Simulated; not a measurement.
# GaS: the dielectric function

GaS in the hexagonal space group P6₃/mmc, with a = 3.569 Å and c = 16.016 Å. The response was computed with PBEsol, from independent transitions between the bands, on a mesh of 9 × 9 × 2 k-points with the bands interpolated in between, with Gaussian lines of 0.17 eV full width.

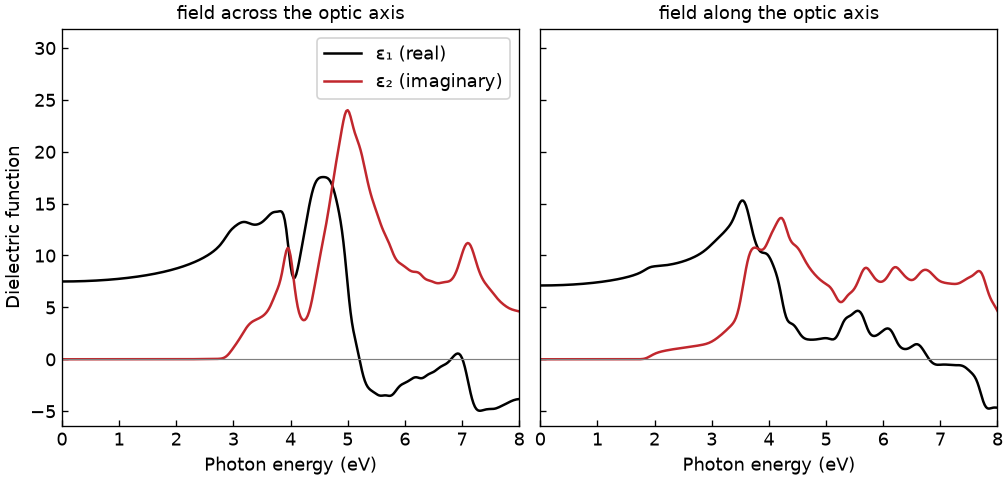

The curve of ε₁ starts from ε∞ = 7.49 with the field across the optic axis, which gives a refractive index of 2.74 for light well below the gap. ε₂ is largest at 5.0 eV, where it reaches 24.0, with further clear peaks at 4.0 and 7.1 eV. ε₁ first turns negative at 5.2 eV. With the field along the optic axis, ε₁ starts from 7.11 (an index of 2.67). ε₂ is largest at 4.2 eV, where it reaches 13.6, with further clear peaks at 5.7, 6.2 and 6.7 eV. ε₁ turns negative at 6.8 eV. The smallest vertical gap is 1.89 eV.

The attraction between electron and hole is left out; it would move strength to lower energies. Local fields are left out too. The gap of PBEsol is as a rule too small: direct transitions that show just above it here may need more energy in the real crystal.

The run (SCF, optical response and bands, PBEsol, GaS, 8 atoms, k-mesh 7×7×2, cutoff 420 eV, dense mesh 9×9×2) took 40 s on 8 threads of Arm Neoverse V1, shared host.
